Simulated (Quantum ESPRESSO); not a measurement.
**BeB: projected density-of-states run**

BeB (2 atoms in the cell), computed with Kohn-Sham DFT of a periodic cell, revPBE with D3(BJ), PseudoDojo 0.5 SR PBE standard, no spin polarisation (Quantum ESPRESSO 7.5).

The structure was made by swapping elements on the sites of another compound; it need not be a known phase.

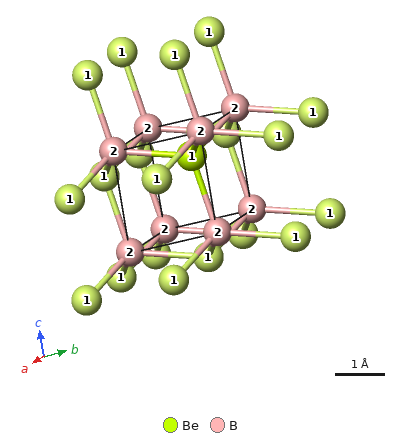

**Figure 1.** The input geometry (ball-and-stick view of the cell of the calculation, seen slightly off an axis; neighbours outside the cell are drawn fainter; atoms are numbered from 1 in the order of the input). An atom can appear more than once, as a periodic image.

Input file
```
&CONTROL
  calculation = 'scf'
  prefix = 'pwscf'
  outdir = './tmp'
  pseudo_dir = './pseudo'
  tprnfor = .true.
  tstress = .true.
  disk_io = 'low'
/
&SYSTEM
  ibrav = 0
  nat = 2
  ntyp = 2
  ecutwfc = 88
  nbnd = 9
  input_dft = 'revpbe'
  occupations = 'smearing'
  smearing = 'gaussian'
  degauss = 0.00367493
  vdw_corr = 'grimme-d3'
  dftd3_version = 4
  tot_charge = -0.5
/
&ELECTRONS
  conv_thr = 4d-10
  electron_maxstep = 120
  mixing_beta = 0.5
  startingwfc = 'random'
/
ATOMIC_SPECIES
Be     9.0122 Be.upf
B     10.8100 B.upf
CELL_PARAMETERS angstrom
   1.3560420100    0.7829112200    2.1738357700
  -1.3560420100    0.7829112200    2.1738357700
   0.0000000000   -1.5658224400    2.1738357700
ATOMIC_POSITIONS angstrom
Be     0.0000000000    0.0000000000    4.9282552063
B      0.0000000000    0.0000000000    0.0737323573
K_POINTS automatic
12 12 12 0 0 0
```

File nscf.in
```
&CONTROL
  calculation = 'nscf'
  prefix = 'pwscf'
  outdir = './tmp'
  pseudo_dir = './pseudo'
  disk_io = 'low'
/
&SYSTEM
  ibrav = 0
  nat = 2
  ntyp = 2
  ecutwfc = 88
  nbnd = 9
  input_dft = 'revpbe'
  occupations = 'tetrahedra_opt'
  vdw_corr = 'grimme-d3'
  dftd3_version = 4
  tot_charge = -0.5
/
&ELECTRONS
  conv_thr = 1d-08
  electron_maxstep = 120
  mixing_beta = 0.5
  startingwfc = 'random'
/
ATOMIC_SPECIES
Be     9.0122 Be.upf
B     10.8100 B.upf
CELL_PARAMETERS angstrom
   1.3560420100    0.7829112200    2.1738357700
  -1.3560420100    0.7829112200    2.1738357700
   0.0000000000   -1.5658224400    2.1738357700
ATOMIC_POSITIONS angstrom
Be     0.0000000000    0.0000000000    4.9282552063
B      0.0000000000    0.0000000000    0.0737323573
K_POINTS automatic
18 18 18 0 0 0
```

File projwfc.in
```
&PROJWFC
  prefix = 'pwscf'
  outdir = './tmp'
  filpdos = 'p'
  Emin = -6
  Emax = 19
  DeltaE = 0.05
/
```

Hardware: 1 thread of Intel Xeon (Sapphire Rapids), 16 GiB of memory available, shared host.

Run as:
```bash
OMP_NUM_THREADS=1 pw.x -in pw.in > pw.out
OMP_NUM_THREADS=1 pw.x -in nscf.in > nscf.out
OMP_NUM_THREADS=1 projwfc.x -in projwfc.in > projwfc.out
```

The program's output
```
This program is part of the open-source Quantum ESPRESSO suite
     for quantum simulation of materials; please cite
         "P. Giannozzi et al., J. Phys.:Condens. Matter 21 395502 (2009);
         "P. Giannozzi et al., J. Phys.:Condens. Matter 29 465901 (2017);
         "P. Giannozzi et al., J. Chem. Phys. 152 154105 (2020);
          URL
     in publications or presentations arising from this work. More details at

     IMPORTANT: XC functional enforced from input :
     Exchange-correlation= REVPBE
                           (   1   4   4   4   0   0   0)
     Any further DFT definition will be discarded
     Please, verify this is what you really want

     Message from routine setup:
     using ibrav=0 with symmetry is DISCOURAGED, use correct ibrav instead

     G-vector sticks info
     --------------------
     sticks:   dense  smooth     PW     G-vecs:    dense   smooth      PW
     Sum         633     633    199                10417    10417    1929

     Using Slab Decomposition

     bravais-lattice index     =            0
     lattice parameter (alat)  =       5.0627  a.u.
     unit-cell volume          =      93.4459 (a.u.)^3
     number of atoms/cell      =            2
     number of atomic types    =            2
     number of electrons       =         7.50
     number of Kohn-Sham states=            9
     kinetic-energy cutoff     =      88.0000  Ry
     charge density cutoff     =     352.0000  Ry
     scf convergence threshold =      4.0E-10
     mixing beta               =       0.5000
     number of iterations used =            8  plain     mixing
     Exchange-correlation= REVPBE
                           (   1   4   4   4   0   0   0)

     celldm(1)=   5.062689  celldm(2)=   0.000000  celldm(3)=   0.000000
     celldm(4)=   0.000000  celldm(5)=   0.000000  celldm(6)=   0.000000

     crystal axes: (cart. coord. in units of alat)
               a(1) = (   0.506163   0.292234   0.811417 )
               a(2) = (  -0.506163   0.292234   0.811417 )
               a(3) = (   0.000000  -0.584467   0.811417 )

     reciprocal axes: (cart. coord. in units 2 pi/alat)
               b(1) = (  0.987823  0.570320  0.410804 )
               b(2) = ( -0.987823  0.570320  0.410804 )
               b(3) = (  0.000000 -1.140640  0.410804 )

     PseudoPot. # 1 for Be read from file:
     Be.upf
     Pseudo is Norm-conserving, Zval =  4.0
     Generated using ONCVPSP code by D. R. Hamann
     Using radial grid of 1358 points,  4 beta functions with:
                l(1) =   0
                l(2) =   0
                l(3) =   1
                l(4) =   1

     PseudoPot. # 2 for B  read from file:
     B.upf
     Pseudo is Norm-conserving + core correction, Zval =  3.0
     Generated using ONCVPSP code by D. R. Hamann
     Using radial grid of 1534 points,  4 beta functions with:
                l(1) =   0
                l(2) =   0
                l(3) =   1
                l(4) =   1

     atomic species   valence    mass     pseudopotential
     Be                4.00     9.01220     Be( 1.00)
     B                 3.00    10.81000     B ( 1.00)

      6 Sym. Ops. (no inversion) found

   Cartesian axes

     site n.     atom                  positions (alat units)
         1        Be     tau(   1) = (   0.0000000   0.0000000   1.8395465  )
         2        B      tau(   2) = (   0.0000000   0.0000000   0.0275217  )

     --------------------------------------------
     DFT-D3 Dispersion Correction (3-body terms):
     --------------------------------------------
       Reference C6 values for interpolation:

         atom   Coordination number   C6
         Be         0.000           514.97
         Be         0.981           271.69
         Be         1.970           110.27
         B          0.000           214.36
         B          0.971           150.74
         B          1.944           106.23
         B          2.913            62.89
         B          4.586            56.06

       Values used:

         atom   Coordination number  R0_AB[au]  C6      C8
         Be         7.155            2.927    110.27   4913.22
         B          4.421            3.039     56.06   2233.94

         Molecular C6 ( Ry / a.u.^6 ) =       320.24

     number of k points=   189  Gaussian smearing, width (Ry)=  0.0037

     Number of k-points >= 100: set verbosity='high' to print them.

     Dense  grid:    10417 G-vectors     FFT dimensions: (  32,  32,  32)

     Initial potential from superposition of free atoms

     starting charge       6.9996, renormalised to       7.5000
     Starting wfcs are random

     Self-consistent Calculation

     iteration #  1     ecut=    88.00 Ry     beta= 0.50
     Davidson diagonalization with overlap
     ethr =  1.00E-02,  avg # of iterations =  7.9

     total energy              =     -33.23066224 Ry
     estimated scf accuracy    <       0.07656887 Ry

     iteration #  2     ecut=    88.00 Ry     beta= 0.50
     Davidson diagonalization with overlap
     ethr =  1.02E-03,  avg # of iterations =  1.2

     total energy              =     -33.23300317 Ry
     estimated scf accuracy    <       0.00875665 Ry

     iteration #  3     ecut=    88.00 Ry     beta= 0.50
     Davidson diagonalization with overlap
     ethr =  1.17E-04,  avg # of iterations =  2.7

     total energy              =     -33.23422902 Ry
     estimated scf accuracy    <       0.00044319 Ry

     iteration #  4     ecut=    88.00 Ry     beta= 0.50
     Davidson diagonalization with overlap
     ethr =  5.91E-06,  avg # of iterations =  3.5

     total energy              =     -33.23425994 Ry
     estimated scf accuracy    <       0.00001433 Ry

     iteration #  5     ecut=    88.00 Ry     beta= 0.50
     Davidson diagonalization with overlap
     ethr =  1.91E-07,  avg # of iterations =  2.0

     total energy              =     -33.23426256 Ry
     estimated scf accuracy    <       0.00000070 Ry

     iteration #  6     ecut=    88.00 Ry     beta= 0.50
     Davidson diagonalization with overlap
     ethr =  9.37E-09,  avg # of iterations =  1.4

     total energy              =     -33.23426262 Ry
     estimated scf accuracy    <          5.9E-09 Ry

     iteration #  7     ecut=    88.00 Ry     beta= 0.50
     Davidson diagonalization with overlap
     ethr =  7.88E-11,  avg # of iterations =  2.6

     total energy              =     -33.23426262 Ry
     estimated scf accuracy    <          1.6E-09 Ry

     iteration #  8     ecut=    88.00 Ry     beta= 0.50
     Davidson diagonalization with overlap
     ethr =  2.09E-11,  avg # of iterations =  1.6

     End of self-consistent calculation

     Number of k-points >= 100: set verbosity='high' to print the bands.

     the Fermi energy is     9.1385 ev

!    total energy              =     -33.23426262 Ry
     estimated scf accuracy    <          2.9E-11 Ry
     smearing contrib. (-TS)   =      -0.00006995 Ry
     internal energy E=F+TS    =     -33.23419267 Ry

     The total energy is F=E-TS. E is the sum of the following terms:
     one-electron contribution =     -11.73074701 Ry
     hartree contribution      =       5.14178812 Ry
     xc contribution           =      -7.97263187 Ry
     ewald contribution        =     -18.58666498 Ry
     DFT-D3 Dispersion         =      -0.08593693 Ry

     convergence has been achieved in   8 iterations

     Forces acting on atoms (cartesian axes, Ry/au):

     atom    1 type  1   force =    -0.00000000    0.00000000    0.00408138
     atom    2 type  2   force =     0.00000000   -0.00000000   -0.00408138

     Total force =     0.005772     Total SCF correction =     0.000002

     Computing stress (Cartesian axis) and pressure

          total   stress  (Ry/bohr**3)                   (kbar)     P=     1490.26
   0.01050860   0.00000000   0.00000000         1545.87        0.00        0.00
  -0.00000000   0.01050860   0.00000000           -0.00     1545.87        0.00
  -0.00000000   0.00000000   0.00937448           -0.00        0.00     1379.03

=------------------------------------------------------------------------------=
   JOB DONE.
=------------------------------------------------------------------------------=
```

File nscf.out
```
This program is part of the open-source Quantum ESPRESSO suite
     for quantum simulation of materials; please cite
         "P. Giannozzi et al., J. Phys.:Condens. Matter 21 395502 (2009);
         "P. Giannozzi et al., J. Phys.:Condens. Matter 29 465901 (2017);
         "P. Giannozzi et al., J. Chem. Phys. 152 154105 (2020);
          URL
     in publications or presentations arising from this work. More details at

     IMPORTANT: XC functional enforced from input :
     Exchange-correlation= REVPBE
                           (   1   4   4   4   0   0   0)
     Any further DFT definition will be discarded
     Please, verify this is what you really want

     Atomic positions and unit cell read from directory:
     ./tmp/pwscf.save/

     Message from routine setup:
     using ibrav=0 with symmetry is DISCOURAGED, use correct ibrav instead
     [opt_tetra]  Optimized tetrahedron method is used.

     G-vector sticks info
     --------------------
     sticks:   dense  smooth     PW     G-vecs:    dense   smooth      PW
     Sum         633     633    203                10417    10417    1947

     Using Slab Decomposition

     bravais-lattice index     =            0
     lattice parameter (alat)  =       5.0627  a.u.
     unit-cell volume          =      93.4459 (a.u.)^3
     number of atoms/cell      =            2
     number of atomic types    =            2
     number of electrons       =         7.50
     number of Kohn-Sham states=            9
     kinetic-energy cutoff     =      88.0000  Ry
     charge density cutoff     =     352.0000  Ry
     Exchange-correlation= REVPBE
                           (   1   4   4   4   0   0   0)

     celldm(1)=   5.062689  celldm(2)=   0.000000  celldm(3)=   0.000000
     celldm(4)=   0.000000  celldm(5)=   0.000000  celldm(6)=   0.000000

     crystal axes: (cart. coord. in units of alat)
               a(1) = (   0.506163   0.292234   0.811417 )
               a(2) = (  -0.506163   0.292234   0.811417 )
               a(3) = (   0.000000  -0.584467   0.811417 )

     reciprocal axes: (cart. coord. in units 2 pi/alat)
               b(1) = (  0.987823  0.570320  0.410804 )
               b(2) = ( -0.987823  0.570320  0.410804 )
               b(3) = ( -0.000000 -1.140640  0.410804 )

     PseudoPot. # 1 for Be read from file:
     Be.upf
     Pseudo is Norm-conserving, Zval =  4.0
     Generated using ONCVPSP code by D. R. Hamann
     Using radial grid of 1358 points,  4 beta functions with:
                l(1) =   0
                l(2) =   0
                l(3) =   1
                l(4) =   1

     PseudoPot. # 2 for B  read from file:
     B.upf
     Pseudo is Norm-conserving + core correction, Zval =  3.0
     Generated using ONCVPSP code by D. R. Hamann
     Using radial grid of 1534 points,  4 beta functions with:
                l(1) =   0
                l(2) =   0
                l(3) =   1
                l(4) =   1

     atomic species   valence    mass     pseudopotential
     Be                4.00     9.01220     Be( 1.00)
     B                 3.00    10.81000     B ( 1.00)

      6 Sym. Ops. (no inversion) found

   Cartesian axes

     site n.     atom                  positions (alat units)
         1        Be     tau(   1) = (   0.0000000   0.0000000   1.8395465  )
         2        B      tau(   2) = (   0.0000000   0.0000000   0.0275217  )

     --------------------------------------------
     DFT-D3 Dispersion Correction (3-body terms):
     --------------------------------------------
       Reference C6 values for interpolation:

         atom   Coordination number   C6
         Be         0.000           514.97
         Be         0.981           271.69
         Be         1.970           110.27
         B          0.000           214.36
         B          0.971           150.74
         B          1.944           106.23
         B          2.913            62.89
         B          4.586            56.06

       Values used:

         atom   Coordination number  R0_AB[au]  C6      C8
         Be         7.155            2.927    110.27   4913.22
         B          4.421            3.039     56.06   2233.94

         Molecular C6 ( Ry / a.u.^6 ) =       320.24

     number of k points=   580 (tetrahedron method)

     Number of k-points >= 100: set verbosity='high' to print them.

     Dense  grid:    10417 G-vectors     FFT dimensions: (  32,  32,  32)

     The potential is recalculated from file :
     ./tmp/pwscf.save/charge-density

     Starting wfcs are random

     Band Structure Calculation
     Davidson diagonalization with overlap

     ethr =  1.33E-10,  avg # of iterations = 32.0

     End of band structure calculation

     Number of k-points >= 100: set verbosity='high' to print the bands.

     the Fermi energy is     9.1553 ev
     (compare with:     9.1385 eV, computed in scf)

=------------------------------------------------------------------------------=
   JOB DONE.
=------------------------------------------------------------------------------=
```

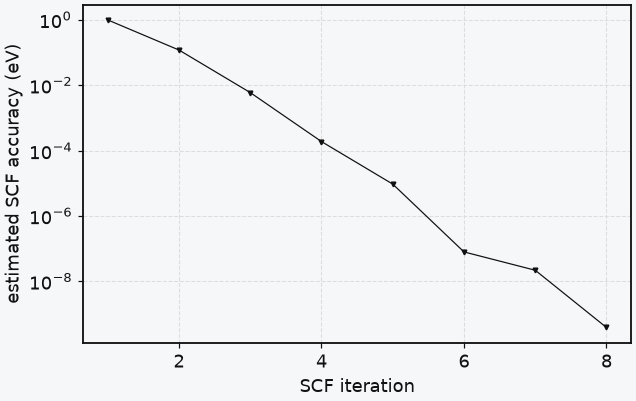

**Figure 2.** Convergence of the self-consistent field: estimated SCF accuracy against the iteration. The field takes 8 iterations in all.

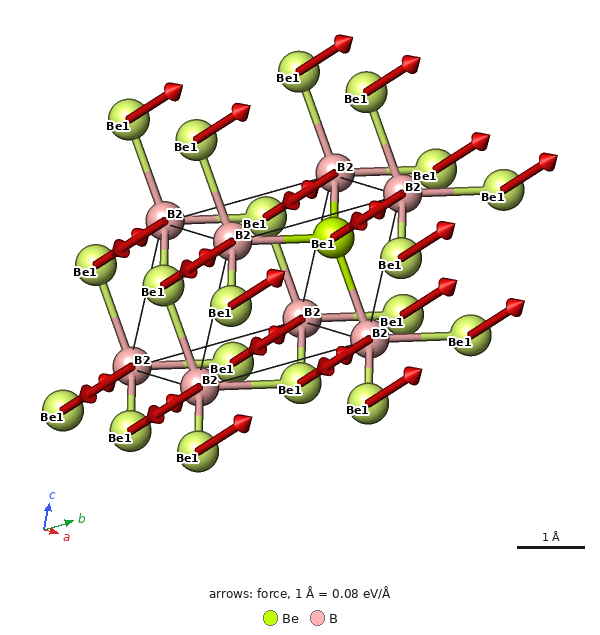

**Figure 3.** Forces on the atoms as red arrows (ball-and-stick view of the cell of the calculation, seen slightly off an axis; neighbours outside the cell are drawn fainter; atoms are numbered from 1 in the order of the input). The largest act on Be1 (0.10 eV/Å); B2 (0.10 eV/Å). The geometry is not a stationary point of this energy.

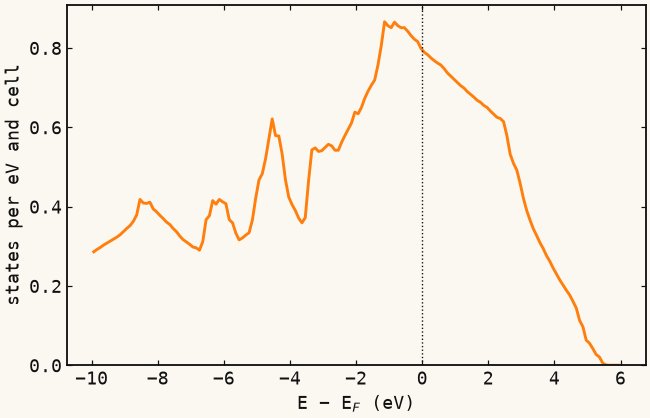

**Figure 4.** Density of states from the levels on the mesh of the run, whose fine structure reflects that mesh, with energies from the Fermi level of the run. At the top of the window the curve may fall because the computed bands end.

Results in brief

- outcome: converged
- space group (tolerance 0.01 Å): R3m (160)
- electrons treated: 7.500
- free energy: −452.1752 eV
- Fermi energy: 9.139 eV
- gap on the k-point mesh: none (metallic)
- pressure: 149.03 GPa
- largest force (length of the vector): 0.105 eV/Å
- wall time: 68 s
- peak memory: 0.14 GiB

Notes

Settings chosen away from the usual ones: startingwfc set to random; tot_charge set to -0.5. Further notes kept with the run: potentials made for another functional. Points of doubt noted for this run: potentials made for another functional. The cell is charged and computed with a neutralising background, so its energy and pressure depend on the cell and aren't those of a real crystal. The cell is under a pressure of 149 GPa at this level, so it is not at its equilibrium volume.
